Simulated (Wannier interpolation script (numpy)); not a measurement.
# FePt: a map of the Berry curvature

Tetraferroplatinum (FePt) in the tetragonal space group P4/mmm, a = 2.724 Å and c = 3.720 Å. PBE with spin–orbit coupling in Quantum ESPRESSO; Wannier functions on 5 × 5 × 4 k-points give the curvature at any point between. The map shows the z component of the Berry curvature of the filled states on the plane through Γ at right angles to z, over one repeat of the reciprocal lattice. Here x lies along a and z along c. The majority spins point along +z; turning them round would reverse the colours.

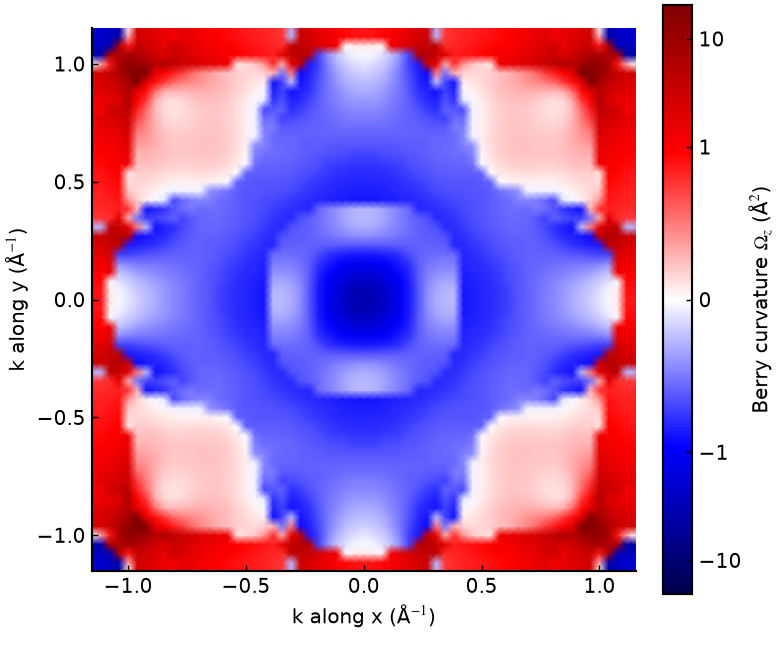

The curvature is uneven: 9 % of the points hold half of its total size. Sampled on 61 × 61 points, the values run from −3.9 to 20 Å², and the colour scale is logarithmic away from zero. The points lie 0.038 Å⁻¹ apart; finer structure doesn't show, so thin lines can break up into dashes, and the extremes depend on the spacing. Large values arise where a filled and an empty band nearly touch. Sums over the zone, such as the Hall conductivity, therefore need dense meshes.

Unless a measurement is named, the values are calculated.

Measured cost of this study's runs, whether or not they are used above (PBE, spin-orbit, FePt, 2 atoms, cutoff 1047.6 eV), on shared hosts:

| program | run | k-mesh | hardware | wall time |
| --- | --- | --- | --- | --- |
| Quantum ESPRESSO's pw.x | SCF | 8×8×6 | 4 MPI ranks of Arm Neoverse V1 | 69 s |
| Quantum ESPRESSO's pw.x | states at fixed density | 5×5×4 | 4 MPI ranks of Arm Neoverse V1 | 2.4 min |
| Wannier interpolation script | sums over meshes up to 110×110×88 | 5×5×4 | 4 threads of Arm Neoverse V1 | 2.3 min |

Each time is that of one step. Some steps read the files of earlier runs, which need not all be listed here.
